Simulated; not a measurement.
**C: density, localisation and related maps**

The calculation's input:

```
crystal:
  lattice:
    - [2.5221, 0.0, 0.0]
    - [-1.26105, 2.1842026709, 0.0]
    - [0.0, 0.0, 4.1186]
  atoms:
    - { symbol: C, position: [0.6666666667, 0.3333333333, 0.9375] }
    - { symbol: C, position: [0.3333333333, 0.6666666667, 0.4375] }
    - { symbol: C, position: [0.6666666667, 0.3333333333, 0.5625] }
    - { symbol: C, position: [0.3333333333, 0.6666666667, 0.0625] }
hamiltonian:
  xc: pbe
  pseudopotentials: { kind: paw }
kpoints:
  mp_grid: { grid: [12, 12, 7] }
  band_path:
    path:
      - [[0.0, 0.0, 0.0], [0.5, 0.0, 0.0], [0.3333333333, 0.3333333333, 0.0], [0.0, 0.0, 0.0], [0.0, 0.0, 0.5], [0.5, 0.0, 0.5], [0.3333333333, 0.3333333333, 0.5], [0.0, 0.0, 0.5]]
      - [[0.5, 0.0, 0.5], [0.5, 0.0, 0.0]]
      - [[0.3333333333, 0.3333333333, 0.0], [0.3333333333, 0.3333333333, 0.5]]
    npoints: 14
scf:
  occupations: { method: fermi_dirac, width: 0.05 }
  n_extra_bands: 10
output:
  forces: true
  stress: true
  eigenvalues: true
  fatbands: false
  write_density: true
  write_potential: true
  elf: true
  volumetric_format: npy
```

Launched as:

```sh
dft run input.yaml --threads 2 --pin off --max-ram 5632MiB --backend cpu --events-out ev --progress --plain --runs-dir out
```

Below, planes, directions and counts refer to the conventional cell (a = 2.52 Å, b = 2.52 Å, c = 4.12 Å, α = 90.00°, β = 90.00°, γ = 120.00°).

Space group P6₃/mmc; computed pressure about 3 GPa in this cell.

All numbers below come from an electronic-structure code, Kohn-Sham DFT of a periodic cell, PBE, built-in PAW.

The density is the valence pseudo-density of a PAW calculation; it isn't the true density close to the nuclei.

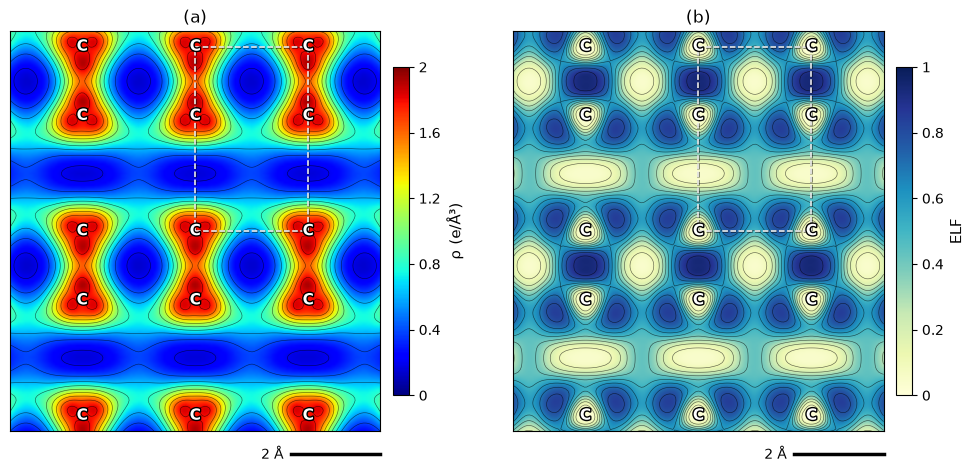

Figure 1. (a) valence electron density; (b) electron localisation function on the (010) plane of the conventional cell.

Interpret the plot.

The plane passes through C nuclei. Atoms just off the plane (C, 0.7 Å away) can leave unmarked features too. C–C (1.54 Å): the density is about 1.6 e/Å³ at the midpoint; the ELF peaks at about 0.95 between the atoms (a shared electron pair). Between the atoms the lowest density in this plane is 0.14 e/Å³.

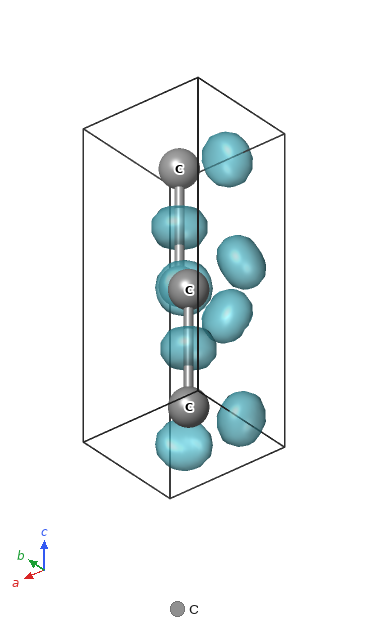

Figure 2. Isosurface of the electron localisation function at 0.85 (cyan), seen at an oblique angle. Only the valence region is drawn (cores and ρ < 0.01 e/Å³ removed). Sticks mark near contacts.

Where are the electrons localised?

At this value the surface marks out eight regions between bonded C–C atoms (shared pairs), counted in one cell of 4 atoms. Regions shared between cells count once.

Does the calculation make it a metal, or give it a gap?

It is gapped, with a Kohn–Sham gap of 3.4 eV on the k-point mesh (the band edges may lie off the mesh, which would make the gap smaller).

The PBE band structure behind this (4 atoms in its input) took 1.3 s on 2 threads of AMD EPYC 7R43 (Zen 3), with a peak memory of 0.34 GiB. The host was shared, and the program was a development build.
